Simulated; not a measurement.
# Infrared spectrum of SiO₂ from first principles

Stishovite (SiO₂), tetragonal, space group P4₂/mnm (No. 136); a = 4.155 Å and c = 2.661 Å. Zone-centre modes computed with LDA by density-functional perturbation theory on 2 × 2 × 4 wavevectors (a plane-wave cutoff of 420 eV and 6 × 6 × 8 k-points), at the computed lattice constants. Each line is drawn with a width of 8 cm⁻¹, chosen for the plot; the lines are those of transverse modes, and the longitudinal ones of polar modes lie higher.

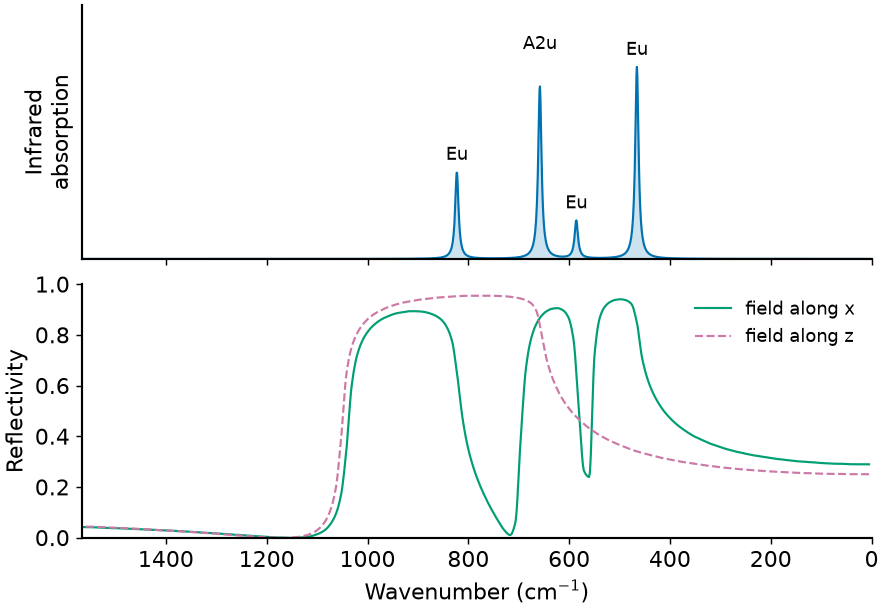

## Exercises

1. At which wavenumber is the strongest infrared line?
2. How many lines does the infrared spectrum show, counting those above 3 % of the strongest?

## Answers

1. 465.6 cm⁻¹.
2. Four, although there are 15 optical modes at the zone centre.

| frequency (cm⁻¹) | modes | symmetry | infrared (strongest = 100) |
| --- | --- | --- | --- |
| 218.5 | 1 | B1g | 0 |
| 383.6 | 1 | B1u | 0 |
| 465.6 | 2 | Eu | 100 |
| 583.8 | 2 | Eg | 0 |
| 585.8 | 2 | Eu | 20 |
| 589.1 | 1 | A2g | 0 |
| 658.1 | 1 | A2u | 90 |
| 753.3 | 1 | A1g | 0 |
| 757.8 | 1 | B1u | 0 |
| 822.8 | 2 | Eu | 45 |
| 947.2 | 1 | B2g | 0 |

With the field along x more than 80 % of the light is reflected from about 460 to 545 cm⁻¹, from about 595 to 675 cm⁻¹ and from about 835 to 1005 cm⁻¹: reststrahlen bands. The reflectivity treats each mode as an oscillator whose damping is assumed to be 2 % of its frequency.

The run (DFPT phonons, LDA, SiO2, 6 atoms, k-mesh 6×6×8, cutoff 420 eV, q-mesh 2×2×4) took 1.7 min on 4 threads of Arm Neoverse V2, shared host.
